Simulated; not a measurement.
# WS₂ splits light in two

Tungstenite (WS₂), hexagonal, space group P6₃/mmc (No. 194); a = 3.153 Å and c = 12.323 Å. The run used PBEsol and spin–orbit coupling, from independent transitions between the bands, on a mesh of 12 × 12 × 3 k-points with the bands interpolated in between.

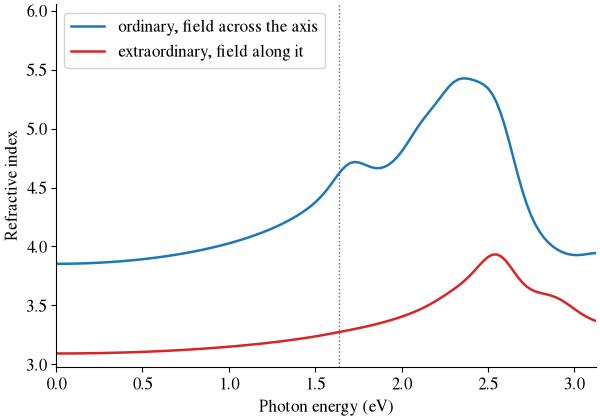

| photon energy (eV) | ordinary | extraordinary | difference |
| --- | --- | --- | --- |
| 0 | 3.853 | 3.093 | −0.760 |
| 1 | 4.026 | 3.151 | −0.875 |

In this calculation the crystal is optically negative below the gap: light polarised along the optic axis sees the lower index, and the difference far below the gap is −0.760. At 1.5 eV, just below the smallest vertical gap of 1.64 eV, it is −1.136. The dotted line marks that gap. Local fields are left out. They act differently on the two directions and can change the difference.

The smallest gap of all, 0.89 eV, is indirect; the weak absorption that sets in there needs phonons and is missing here. PBEsol as a rule gives too small a gap, and with it too large a refractive index.

Run time: 5 min on 4 threads of Intel Xeon Platinum 8488C (Sapphire Rapids), shared host (SCF, optical response and bands, PBEsol, spin-orbit, WS2, 6 atoms, k-mesh 8×8×2, cutoff 420 eV, dense mesh 12×12×3).
